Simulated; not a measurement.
# NbH (quintet): PBE, revPBE over a scan of the distance Nb1–H2, def2-TZVP

How well do these functionals follow the top wave-function level for NbH (quintet) over a scan of the distance Nb1–H2?

Program: an electronic-structure code, Gaussian basis. Level of theory: def2-TZVP, all electrons in the functionals. These are calculated values, not measurements.

To be run: PBE, revPBE, at 1.401 Å; 1.610 Å; 1.764 Å; 1.933 Å; 2.104 Å; 2.417 Å; 2.835 Å; 3.250 Å; 3.816 Å; 4.749 Å; 5.901 Å.

21 further runs of the same task are left out: 6 for a known fault of the program, 12 that didn't finish, 3 set aside as unsound or not needed. Runs told in other sessions of the task aren't counted.

## (1) The system

The geometry derives from a PBE0/def2-TZVP stationary point (not a proven minimum). One bond is set to the value named and the two fragments are kept rigid. No spin-orbit coupling is included. Elements past krypton take def2 core potentials.

2 atoms, charge 0, spin multiplicity 5.

Atoms are counted from 1 here; the program's logs count them from 0.

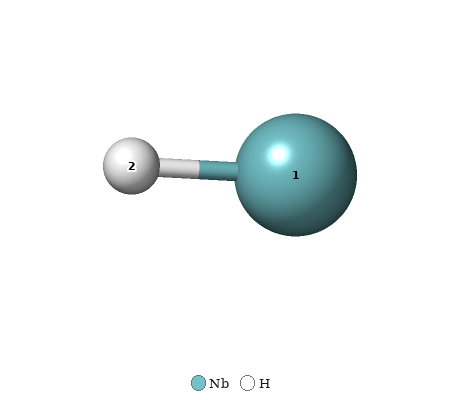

The structure; niobium teal, hydrogen white; atoms are numbered from 1 in the order of the file.

No dispersion term is added.

The geometry shown and the zero of energy belong to the point 1.764 Å. The yardstick, FCI, and other wave-function levels (R restricted, U unrestricted, valence and pair active spaces) come from earlier runs.

## (2) PBE, 1.401 Å

File in.yaml:

```yaml
crystal:
  periodic: [false, false, false]
  atoms:
    - {symbol: Nb, position_ang: [0.000000, 0.000000, 0.000000]}
    - {symbol: H, position_ang: [0.000000, 0.000000, 1.401000]}
basis:
  gaussian: {orbitals: def2-TZVP}
magnetization: {spin_polarized: true, initial_magnetization: 4}
hamiltonian: {xc: {name: PBE}}
output: {orbitals: {seedname: orbitals}}
```

Started as:

```sh
dft run in.yaml --threads 1 --pin off --events-out ev --progress --plain --max-ram 2393MiB
```

The program printed:

```text
Functional definition: PBE
  name "PBE"
  cite "Perdew, Burke & Ernzerhof, Phys. Rev. Lett. 77, 3865 (1996) doi:10.1103/PhysRevLett.77.3865"
  parent pbe
  parameter kappa = 0.804
  parameter beta = 0.06672455060314922
  exchange = pbe_x(kappa = kappa, mu = beta*pi^2/3)
  correlation = pbe_c(beta = beta)
362 factors; their error is unknown
mean field evaluation 1: about -1556.4526 eV, gradient 2.8e1 eV
mean field evaluation 2: about -1520.2378 eV, gradient 6.2e1 eV
mean field evaluation 4: about -1561.5958 eV, gradient 6.7e0 eV
mean field evaluation 8: about -1561.8304 eV, gradient 9.7e-2 eV
mean field evaluation 16: about -1561.8305 eV, gradient 2.9e-5 eV
mean field evaluation 32: about -1561.8305 eV, gradient 2.0e-5 eV
mean field evaluation 64: about -1561.8280 eV, gradient 6.1e-1 eV
mean field -1561.83045763 eV, -57.3962106711 hartree, gradient 4.4e-6 eV, S^2 6.005420; 9 other end points of the search recorded, 0 dependent functions left out
reference -1561.83049827 eV, -57.3962121647 hartree; 9, 5 occupied and 37, 41 virtual orbitals, 362 factors
Total energy: -1561.83049827 eV, -57.3962121647 hartree
```

Run time: 3.8 s. Hardware: 1 thread of Intel Xeon at 2.60GHz, shared host.

From the report: ⟨S²⟩ of the determinant 6.005 (pure quintet: 6.00).

## (3) PBE, 1.610 Å

in.yaml, as its differences from that of step 2:

```diff
@@ -4,3 +4,3 @@
     - {symbol: Nb, position_ang: [0.000000, 0.000000, 0.000000]}
-    - {symbol: H, position_ang: [0.000000, 0.000000, 1.401000]}
+    - {symbol: H, position_ang: [0.000000, 0.000000, 1.610000]}
 basis:
```

Same command.

The program printed:

```text
Functional definition: PBE
  name "PBE"
  cite "Perdew, Burke & Ernzerhof, Phys. Rev. Lett. 77, 3865 (1996) doi:10.1103/PhysRevLett.77.3865"
  parent pbe
  parameter kappa = 0.804
  parameter beta = 0.06672455060314922
  exchange = pbe_x(kappa = kappa, mu = beta*pi^2/3)
  correlation = pbe_c(beta = beta)
362 factors; their error is unknown
mean field evaluation 1: about -1558.4141 eV, gradient 2.5e1 eV
mean field evaluation 2: about -1527.4849 eV, gradient 5.7e1 eV
mean field evaluation 4: about -1562.4021 eV, gradient 8.9e0 eV
mean field evaluation 8: about -1562.8574 eV, gradient 1.1e-1 eV
mean field evaluation 16: about -1562.8551 eV, gradient 1.1e-4 eV
mean field evaluation 32: about -1562.8401 eV, gradient 1.9e0 eV
mean field evaluation 64: about -1562.7560 eV, gradient 4.5e-1 eV
mean field evaluation 96: about -1562.8160 eV, gradient 1.0e-1 eV
mean field -1562.85505031 eV, -57.4338637576 hartree, gradient 5.5e-6 eV, S^2 6.009664; 11 other end points of the search recorded, 0 dependent functions left out
reference -1562.85509108 eV, -57.4338652559 hartree; 9, 5 occupied and 37, 41 virtual orbitals, 362 factors
Total energy: -1562.85509108 eV, -57.4338652559 hartree
```

Run time: 6 s. Hardware: 1 thread of Intel Xeon at 2.60GHz, shared host.

From the report: ⟨S²⟩ of the determinant 6.010 (pure quintet: 6.00).

## (4) PBE, 1.764 Å

in.yaml, as its differences from that of step 3:

```diff
@@ -4,3 +4,3 @@
     - {symbol: Nb, position_ang: [0.000000, 0.000000, 0.000000]}
-    - {symbol: H, position_ang: [0.000000, 0.000000, 1.610000]}
+    - {symbol: H, position_ang: [0.000000, 0.000000, 1.764200]}
 basis:
```

The command is unchanged.

The program printed:

```text
Functional definition: PBE
  name "PBE"
  cite "Perdew, Burke & Ernzerhof, Phys. Rev. Lett. 77, 3865 (1996) doi:10.1103/PhysRevLett.77.3865"
  parent pbe
  parameter kappa = 0.804
  parameter beta = 0.06672455060314922
  exchange = pbe_x(kappa = kappa, mu = beta*pi^2/3)
  correlation = pbe_c(beta = beta)
362 factors; their error is unknown
mean field evaluation 1: about -1559.0917 eV, gradient 2.3e1 eV
mean field evaluation 2: about -1531.8789 eV, gradient 5.4e1 eV
mean field evaluation 4: about -1562.5775 eV, gradient 8.5e0 eV
mean field evaluation 8: about -1563.0169 eV, gradient 1.6e-1 eV
mean field evaluation 16: about -1563.0148 eV, gradient 9.5e-5 eV
mean field evaluation 32: about -1562.5001 eV, gradient 1.9e0 eV
mean field evaluation 64: about -1562.9436 eV, gradient 1.0e-6 eV
mean field evaluation 96: about -1563.0040 eV, gradient 1.1e0 eV
mean field -1563.01479309 eV, -57.4397341967 hartree, gradient 5.9e-6 eV, S^2 6.014375; 9 other end points of the search recorded, 0 dependent functions left out
reference -1563.01483399 eV, -57.4397356996 hartree; 9, 5 occupied and 37, 41 virtual orbitals, 362 factors
Total energy: -1563.01483399 eV, -57.4397356996 hartree
```

Run time: 6.5 s. Hardware: 1 thread of Intel Xeon at 2.60GHz, shared host.

From the report: ⟨S²⟩ of the determinant 6.014 (pure quintet: 6.00).

## (5) PBE, 1.933 Å

in.yaml, as its differences from that of step 4:

```diff
@@ -4,3 +4,3 @@
     - {symbol: Nb, position_ang: [0.000000, 0.000000, 0.000000]}
-    - {symbol: H, position_ang: [0.000000, 0.000000, 1.764200]}
+    - {symbol: H, position_ang: [0.000000, 0.000000, 1.933000]}
 basis:
```

Launched as before.

The program printed:

```text
Functional definition: PBE
  name "PBE"
  cite "Perdew, Burke & Ernzerhof, Phys. Rev. Lett. 77, 3865 (1996) doi:10.1103/PhysRevLett.77.3865"
  parent pbe
  parameter kappa = 0.804
  parameter beta = 0.06672455060314922
  exchange = pbe_x(kappa = kappa, mu = beta*pi^2/3)
  correlation = pbe_c(beta = beta)
362 factors; their error is unknown
mean field evaluation 1: about -1559.4091 eV, gradient 2.2e1 eV
mean field evaluation 2: about -1536.2865 eV, gradient 5.2e1 eV
mean field evaluation 4: about -1562.4694 eV, gradient 8.0e0 eV
mean field evaluation 8: about -1562.8962 eV, gradient 2.4e-1 eV
mean field evaluation 16: about -1562.8939 eV, gradient 8.6e-5 eV
mean field evaluation 32: about -1562.4501 eV, gradient 1.9e0 eV
mean field evaluation 64: about -1562.8510 eV, gradient 8.4e-6 eV
mean field evaluation 96: about -1562.5375 eV, gradient 4.5e0 eV
mean field -1562.89391692 eV, -57.4352920793 hartree, gradient 7.5e-6 eV, S^2 6.022156; 8 other end points of the search recorded, 0 dependent functions left out
reference -1562.89395806 eV, -57.4352935911 hartree; 9, 5 occupied and 37, 41 virtual orbitals, 362 factors
Total energy: -1562.89395806 eV, -57.4352935911 hartree
```

Run time: 6.5 s. Hardware: 1 thread of Intel Xeon at 2.60GHz, shared host.

From the report: ⟨S²⟩ of the determinant 6.022 (pure quintet: 6.00).

From 1.764 Å: +0.121 eV.

## (6) PBE, 2.104 Å

in.yaml, as its differences from that of step 5:

```diff
@@ -4,3 +4,3 @@
     - {symbol: Nb, position_ang: [0.000000, 0.000000, 0.000000]}
-    - {symbol: H, position_ang: [0.000000, 0.000000, 1.933000]}
+    - {symbol: H, position_ang: [0.000000, 0.000000, 2.104000]}
 basis:
```

Same command.

The program printed, shortened:

```text
Functional definition: PBE
  name "PBE"
  cite "Perdew, Burke & Ernzerhof, Phys. Rev. Lett. 77, 3865 (1996) doi:10.1103/PhysRevLett.77.3865"
  parent pbe
[...]
362 factors; their error is unknown
[...]
mean field -1562.61311625 eV, -57.4249728449 hartree, gradient 5.8e-6 eV, S^2 6.034889; 8 other end points of the search recorded, 0 dependent functions left out
reference -1562.61315764 eV, -57.4249743661 hartree; 9, 5 occupied and 37, 41 virtual orbitals, 362 factors
Total energy: -1562.61315764 eV, -57.4249743661 hartree
```

It took 6.5 s on 1 thread of Intel Xeon at 2.60GHz, shared host.

From the report: ⟨S²⟩ of the determinant 6.035 (pure quintet: 6.00).

From 1.764 Å: +0.402 eV.

## (7) PBE, 2.417 Å

in.yaml, as its differences from that of step 6:

```diff
@@ -4,3 +4,3 @@
     - {symbol: Nb, position_ang: [0.000000, 0.000000, 0.000000]}
-    - {symbol: H, position_ang: [0.000000, 0.000000, 2.104000]}
+    - {symbol: H, position_ang: [0.000000, 0.000000, 2.417000]}
 basis:
```

The command is unchanged.

The program printed, shortened:

```text
Functional definition: PBE
  name "PBE"
  cite "Perdew, Burke & Ernzerhof, Phys. Rev. Lett. 77, 3865 (1996) doi:10.1103/PhysRevLett.77.3865"
  parent pbe
[...]
362 factors; their error is unknown
[...]
mean field -1561.97132553 eV, -57.4013874711 hartree, gradient 5.1e-6 eV, S^2 6.086221; 8 other end points of the search recorded, 0 dependent functions left out
reference -1561.97136736 eV, -57.4013890083 hartree; 9, 5 occupied and 37, 41 virtual orbitals, 362 factors
Total energy: -1561.97136736 eV, -57.4013890083 hartree
```

Run time: 7 s. Hardware: 1 thread of Intel Xeon at 2.60GHz, shared host.

From the report: ⟨S²⟩ of the determinant 6.086 (pure quintet: 6.00).

From 1.764 Å: +1.043 eV.

## (8) PBE, 2.835 Å

in.yaml, as its differences from that of step 7:

```diff
@@ -4,3 +4,3 @@
     - {symbol: Nb, position_ang: [0.000000, 0.000000, 0.000000]}
-    - {symbol: H, position_ang: [0.000000, 0.000000, 2.417000]}
+    - {symbol: H, position_ang: [0.000000, 0.000000, 2.835000]}
 basis:
```

Same command.

The program printed, shortened:

```text
Functional definition: PBE
  name "PBE"
  cite "Perdew, Burke & Ernzerhof, Phys. Rev. Lett. 77, 3865 (1996) doi:10.1103/PhysRevLett.77.3865"
  parent pbe
[...]
362 factors; their error is unknown
[...]
mean field -1561.20685256 eV, -57.3732936074 hartree, gradient 5.4e-6 eV, S^2 6.282445; 7 other end points of the search recorded, 0 dependent functions left out
reference -1561.20689519 eV, -57.3732951740 hartree; 9, 5 occupied and 37, 41 virtual orbitals, 362 factors
Total energy: -1561.20689519 eV, -57.3732951740 hartree
```

Run time: 10 s. Hardware: 1 thread of Intel Xeon at 2.60GHz, shared host.

From the report: ⟨S²⟩ of the determinant 6.282 (pure quintet: 6.00).

From 1.764 Å: +1.808 eV.

## (9) PBE, 3.250 Å

in.yaml, as its differences from that of step 8:

```diff
@@ -4,3 +4,3 @@
     - {symbol: Nb, position_ang: [0.000000, 0.000000, 0.000000]}
-    - {symbol: H, position_ang: [0.000000, 0.000000, 2.835000]}
+    - {symbol: H, position_ang: [0.000000, 0.000000, 3.250000]}
 basis:
```

The command is unchanged.

The program printed, shortened:

```text
Functional definition: PBE
  name "PBE"
  cite "Perdew, Burke & Ernzerhof, Phys. Rev. Lett. 77, 3865 (1996) doi:10.1103/PhysRevLett.77.3865"
  parent pbe
[...]
362 factors; their error is unknown
[...]
mean field -1560.71670171 eV, -57.3552808959 hartree, gradient 3.5e-6 eV, S^2 6.552008; 11 other end points of the search recorded, 0 dependent functions left out
reference -1560.71674500 eV, -57.3552824869 hartree; 9, 5 occupied and 37, 41 virtual orbitals, 362 factors
Total energy: -1560.71674500 eV, -57.3552824869 hartree
```

Wall time 10 s (1 thread of Intel Xeon at 2.60GHz, shared host).

From the report: ⟨S²⟩ of the determinant 6.552 (pure quintet: 6.00). The determinant of PBE (⟨S²⟩ 6.55) is far from a pure spin state, so its energy mixes those of several spin states; that is harmless only where they are near-degenerate.

From 1.764 Å: +2.298 eV.

## (10) PBE, 3.816 Å

in.yaml, as its differences from that of step 9:

```diff
@@ -4,3 +4,3 @@
     - {symbol: Nb, position_ang: [0.000000, 0.000000, 0.000000]}
-    - {symbol: H, position_ang: [0.000000, 0.000000, 3.250000]}
+    - {symbol: H, position_ang: [0.000000, 0.000000, 3.816000]}
 basis:
```

The command is unchanged.

The program printed, shortened:

```text
Functional definition: PBE
  name "PBE"
  cite "Perdew, Burke & Ernzerhof, Phys. Rev. Lett. 77, 3865 (1996) doi:10.1103/PhysRevLett.77.3865"
  parent pbe
[...]
362 factors; their error is unknown
[...]
mean field -1560.39370680 eV, -57.3434110522 hartree, gradient 1.9e-6 eV, S^2 6.808645; 20 other end points of the search recorded, 0 dependent functions left out
reference -1560.39375000 eV, -57.3434126396 hartree; 9, 5 occupied and 37, 41 virtual orbitals, 362 factors
Total energy: -1560.39375000 eV, -57.3434126396 hartree
```

It took 26 s on 1 thread of Intel Xeon at 2.60GHz, shared host.

From the report: ⟨S²⟩ of the determinant 6.809 (pure quintet: 6.00). The determinant of PBE (⟨S²⟩ 6.81) is far from a pure spin state, so its energy mixes those of several spin states; that is harmless only where they are near-degenerate.

From 1.764 Å: +2.621 eV.

## (11) PBE, 4.749 Å

in.yaml, as its differences from that of step 10:

```diff
@@ -4,3 +4,3 @@
     - {symbol: Nb, position_ang: [0.000000, 0.000000, 0.000000]}
-    - {symbol: H, position_ang: [0.000000, 0.000000, 3.816000]}
+    - {symbol: H, position_ang: [0.000000, 0.000000, 4.749000]}
 basis:
```

Same command.

The program printed, shortened:

```text
Functional definition: PBE
  name "PBE"
  cite "Perdew, Burke & Ernzerhof, Phys. Rev. Lett. 77, 3865 (1996) doi:10.1103/PhysRevLett.77.3865"
  parent pbe
[...]
362 factors; their error is unknown
[...]
mean field -1560.27928719 eV, -57.3392062091 hartree, gradient 5.8e-6 eV, S^2 6.994521; 22 other end points of the search recorded, 0 dependent functions left out
reference -1560.27933205 eV, -57.3392078577 hartree; 9, 5 occupied and 37, 41 virtual orbitals, 362 factors
Total energy: -1560.27933205 eV, -57.3392078577 hartree
```

Run time: 24 s. Hardware: 1 thread of Intel Xeon at 2.60GHz, shared host.

From the report: ⟨S²⟩ of the determinant 6.995 (pure quintet: 6.00). The determinant of PBE (⟨S²⟩ 6.99) is far from a pure spin state, so its energy mixes those of several spin states; that is harmless only where they are near-degenerate.

From 1.764 Å: +2.736 eV.

## (12) PBE, 5.901 Å

in.yaml, as its differences from that of step 11:

```diff
@@ -4,3 +4,3 @@
     - {symbol: Nb, position_ang: [0.000000, 0.000000, 0.000000]}
-    - {symbol: H, position_ang: [0.000000, 0.000000, 4.749000]}
+    - {symbol: H, position_ang: [0.000000, 0.000000, 5.901000]}
 basis:
```

The command is unchanged.

The program printed, shortened:

```text
Functional definition: PBE
  name "PBE"
  cite "Perdew, Burke & Ernzerhof, Phys. Rev. Lett. 77, 3865 (1996) doi:10.1103/PhysRevLett.77.3865"
  parent pbe
[...]
362 factors; their error is unknown
[...]
mean field -1560.27151267 eV, -57.3389205005 hartree, gradient 6.7e-6 eV, S^2 7.000442; 18 other end points of the search recorded, 0 dependent functions left out
reference -1560.27156077 eV, -57.3389222681 hartree; 9, 5 occupied and 37, 41 virtual orbitals, 362 factors
Total energy: -1560.27156077 eV, -57.3389222681 hartree
```

Wall time 22 s (1 thread of Intel Xeon at 2.60GHz, shared host).

From the report: ⟨S²⟩ of the determinant 7.000 (pure quintet: 6.00). The determinant of PBE (⟨S²⟩ 7.00) is far from a pure spin state, so its energy mixes those of several spin states; that is harmless only where they are near-degenerate.

From 1.764 Å: +2.743 eV.

## (13) revPBE, 1.401 Å

File in.yaml:

```yaml
crystal:
  periodic: [false, false, false]
  atoms:
    - {symbol: Nb, position_ang: [0.000000, 0.000000, 0.000000]}
    - {symbol: H, position_ang: [0.000000, 0.000000, 1.401000]}
basis:
  gaussian: {orbitals: def2-TZVP}
magnetization: {spin_polarized: true, initial_magnetization: 4}
hamiltonian: {xc: {name: revPBE}}
```

Launched as before.

The program printed, shortened:

```text
Functional definition: revPBE
  name "revPBE"
  cite "Zhang & Yang, Phys. Rev. Lett. 80, 890 (1998) doi:10.1103/PhysRevLett.80.890"
  cite "Perdew, Burke & Ernzerhof, Phys. Rev. Lett. 77, 3865 (1996) doi:10.1103/PhysRevLett.77.3865"
[...]
362 factors; their error is unknown
[...]
mean field -1562.90818598 eV, -57.4358164577 hartree, gradient 9.5e-6 eV, S^2 6.005577; 9 other end points of the search recorded, 0 dependent functions left out
reference -1562.90823620 eV, -57.4358183032 hartree; 9, 5 occupied and 37, 41 virtual orbitals, 362 factors
Total energy: -1562.90823620 eV, -57.4358183032 hartree
```

Run time: 5.5 s. Hardware: 1 thread of Intel Xeon at 2.60GHz, shared host.

From the report: ⟨S²⟩ of the determinant 6.006 (pure quintet: 6.00).

## (14) revPBE, 1.610 Å

in.yaml, as its differences from that of step 13:

```diff
@@ -4,3 +4,3 @@
     - {symbol: Nb, position_ang: [0.000000, 0.000000, 0.000000]}
-    - {symbol: H, position_ang: [0.000000, 0.000000, 1.401000]}
+    - {symbol: H, position_ang: [0.000000, 0.000000, 1.610000]}
 basis:
```

The command is unchanged.

The program printed, shortened:

```text
Functional definition: revPBE
  name "revPBE"
  cite "Zhang & Yang, Phys. Rev. Lett. 80, 890 (1998) doi:10.1103/PhysRevLett.80.890"
  cite "Perdew, Burke & Ernzerhof, Phys. Rev. Lett. 77, 3865 (1996) doi:10.1103/PhysRevLett.77.3865"
[...]
362 factors; their error is unknown
[...]
mean field -1563.94133798 eV, -57.4737840932 hartree, gradient 3.8e-6 eV, S^2 6.009771; 11 other end points of the search recorded, 0 dependent functions left out
reference -1563.94138851 eV, -57.4737859501 hartree; 9, 5 occupied and 37, 41 virtual orbitals, 362 factors
Total energy: -1563.94138851 eV, -57.4737859501 hartree
```

Run time: 6.5 s. Hardware: 1 thread of Intel Xeon at 2.60GHz, shared host.

From the report: ⟨S²⟩ of the determinant 6.010 (pure quintet: 6.00).

## (15) revPBE, 1.764 Å

in.yaml, as its differences from that of step 14:

```diff
@@ -4,3 +4,3 @@
     - {symbol: Nb, position_ang: [0.000000, 0.000000, 0.000000]}
-    - {symbol: H, position_ang: [0.000000, 0.000000, 1.610000]}
+    - {symbol: H, position_ang: [0.000000, 0.000000, 1.764200]}
 basis:
```

Launched as before.

The program printed, shortened:

```text
Functional definition: revPBE
  name "revPBE"
  cite "Zhang & Yang, Phys. Rev. Lett. 80, 890 (1998) doi:10.1103/PhysRevLett.80.890"
  cite "Perdew, Burke & Ernzerhof, Phys. Rev. Lett. 77, 3865 (1996) doi:10.1103/PhysRevLett.77.3865"
[...]
362 factors; their error is unknown
[...]
mean field -1564.10788224 eV, -57.4799044818 hartree, gradient 2.1e-6 eV, S^2 6.014436; 10 other end points of the search recorded, 0 dependent functions left out
reference -1564.10793303 eV, -57.4799063485 hartree; 9, 5 occupied and 37, 41 virtual orbitals, 362 factors
Total energy: -1564.10793303 eV, -57.4799063485 hartree
```

Wall time 7 s (1 thread of Intel Xeon at 2.60GHz, shared host).

From the report: ⟨S²⟩ of the determinant 6.014 (pure quintet: 6.00).

## (16) revPBE, 1.933 Å

in.yaml, as its differences from that of step 15:

```diff
@@ -4,3 +4,3 @@
     - {symbol: Nb, position_ang: [0.000000, 0.000000, 0.000000]}
-    - {symbol: H, position_ang: [0.000000, 0.000000, 1.764200]}
+    - {symbol: H, position_ang: [0.000000, 0.000000, 1.933000]}
 basis:
```

The command is unchanged.

The program printed, shortened:

```text
Functional definition: revPBE
  name "revPBE"
  cite "Zhang & Yang, Phys. Rev. Lett. 80, 890 (1998) doi:10.1103/PhysRevLett.80.890"
  cite "Perdew, Burke & Ernzerhof, Phys. Rev. Lett. 77, 3865 (1996) doi:10.1103/PhysRevLett.77.3865"
[...]
362 factors; their error is unknown
[...]
mean field -1563.99458986 eV, -57.4757410638 hartree, gradient 1.1e-6 eV, S^2 6.022177; 8 other end points of the search recorded, 0 dependent functions left out
reference -1563.99464101 eV, -57.4757429433 hartree; 9, 5 occupied and 37, 41 virtual orbitals, 362 factors
Total energy: -1563.99464101 eV, -57.4757429433 hartree
```

Wall time 7.5 s (1 thread of Intel Xeon at 2.60GHz, shared host).

From the report: ⟨S²⟩ of the determinant 6.022 (pure quintet: 6.00).

From 1.764 Å: +0.113 eV.

## (17) revPBE, 2.104 Å

in.yaml, as its differences from that of step 16:

```diff
@@ -4,3 +4,3 @@
     - {symbol: Nb, position_ang: [0.000000, 0.000000, 0.000000]}
-    - {symbol: H, position_ang: [0.000000, 0.000000, 1.933000]}
+    - {symbol: H, position_ang: [0.000000, 0.000000, 2.104000]}
 basis:
```

The command is unchanged.

The program printed, shortened:

```text
Functional definition: revPBE
  name "revPBE"
  cite "Zhang & Yang, Phys. Rev. Lett. 80, 890 (1998) doi:10.1103/PhysRevLett.80.890"
  cite "Perdew, Burke & Ernzerhof, Phys. Rev. Lett. 77, 3865 (1996) doi:10.1103/PhysRevLett.77.3865"
[...]
362 factors; their error is unknown
[...]
mean field -1563.72146622 eV, -57.4657039550 hartree, gradient 4.6e-6 eV, S^2 6.034909; 8 other end points of the search recorded, 0 dependent functions left out
reference -1563.72151769 eV, -57.4657058466 hartree; 9, 5 occupied and 37, 41 virtual orbitals, 362 factors
Total energy: -1563.72151769 eV, -57.4657058466 hartree
```

Wall time 7 s (1 thread of Intel Xeon at 2.60GHz, shared host).

From the report: ⟨S²⟩ of the determinant 6.035 (pure quintet: 6.00).

From 1.764 Å: +0.386 eV.

## (18) revPBE, 2.417 Å

in.yaml, as its differences from that of step 17:

```diff
@@ -4,3 +4,3 @@
     - {symbol: Nb, position_ang: [0.000000, 0.000000, 0.000000]}
-    - {symbol: H, position_ang: [0.000000, 0.000000, 2.104000]}
+    - {symbol: H, position_ang: [0.000000, 0.000000, 2.417000]}
 basis:
```

Launched as before.

The program printed, shortened:

```text
Functional definition: revPBE
  name "revPBE"
  cite "Zhang & Yang, Phys. Rev. Lett. 80, 890 (1998) doi:10.1103/PhysRevLett.80.890"
  cite "Perdew, Burke & Ernzerhof, Phys. Rev. Lett. 77, 3865 (1996) doi:10.1103/PhysRevLett.77.3865"
[...]
362 factors; their error is unknown
[...]
mean field -1563.09420403 eV, -57.4426524947 hartree, gradient 2.6e-6 eV, S^2 6.078712; 11 other end points of the search recorded, 0 dependent functions left out
reference -1563.09425625 eV, -57.4426544137 hartree; 9, 5 occupied and 37, 41 virtual orbitals, 362 factors
Total energy: -1563.09425625 eV, -57.4426544137 hartree
```

Wall time 7.5 s (1 thread of Intel Xeon at 2.60GHz, shared host).

From the report: ⟨S²⟩ of the determinant 6.079 (pure quintet: 6.00).

From 1.764 Å: +1.014 eV.

(Part 1 of 2 ends here.)
